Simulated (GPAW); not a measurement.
Two runs for the Li K edge of atom 4 in LiTiO2 (R3m). Run A: GPAW, LDA, excited-electron core hole (neutral cell), 28-atom cell with 6.9 Å between holes, 4×4×4 k points, dipole transitions, Gaussian full width 0.9 eV up to 4 eV, rising linearly to 3.5 eV at 25 eV. Run B differs in one choice.

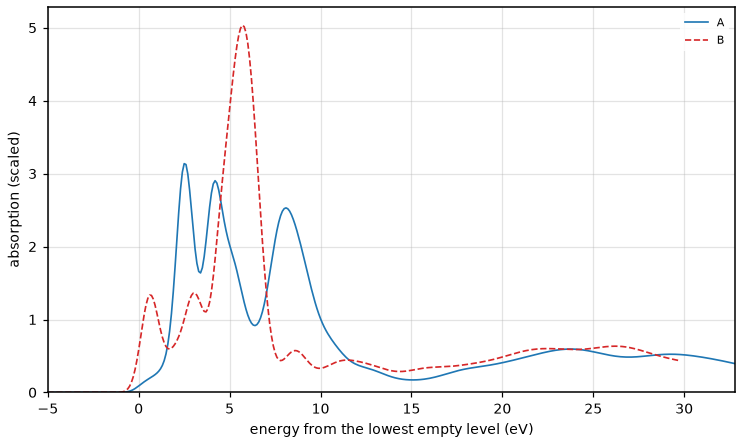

Energy from the lowest empty level; intensity scaled to a mean of 1 over the first 20 eV.

Question: What was changed?
a) the size of the supercell
b) the volume of the cell
c) the plane-wave cutoff
d) the broadening

(a): run B changes the supercell atoms from 28 to 4, and the k mesh follows the cell. Against the first run the r.m.s. difference is 89 %. Another feature, at 5.7 eV (5.04), becomes the highest below 16 eV; the one at 2.5 eV (3.14) is now at 3.0 eV (1.36). Other settings could leave a like mark; this is the one that was changed.

What the underlying runs cost (GPAW, LDA, LiTiO2, cutoff 500 eV), all on 4 MPI ranks of Arm Neoverse N1, shared host:

| run | atoms | k-mesh | spectrum's k-mesh | empty bands | core hole | wall time |
| --- | --- | --- | --- | --- | --- | --- |
| SCF | 4 | 10×10×10 | – | – | – | 2.6 min |
| core-level spectrum | 28 | 3×3×3 | 4×4×4 | 198 | XCH | 23 min |
| core-level spectrum (altered settings) | 4 | 8×8×8 | 10×10×10 | 31 | XCH | 9 min |

[Hosts, paths, dates, database ids (printed as entryN), source tags and the programs' standing remarks are cut or masked in the printed files.]

[Lists of maxima count a maximum above −3 eV only where it reaches 4 % of the highest in the window and stands out from its surroundings by 2 % of it (1.5 % where it reaches 55 %); shoulders and weaker maxima are passed over, and of the rest the first, up to two pre-edge ones and the few strongest are named.]
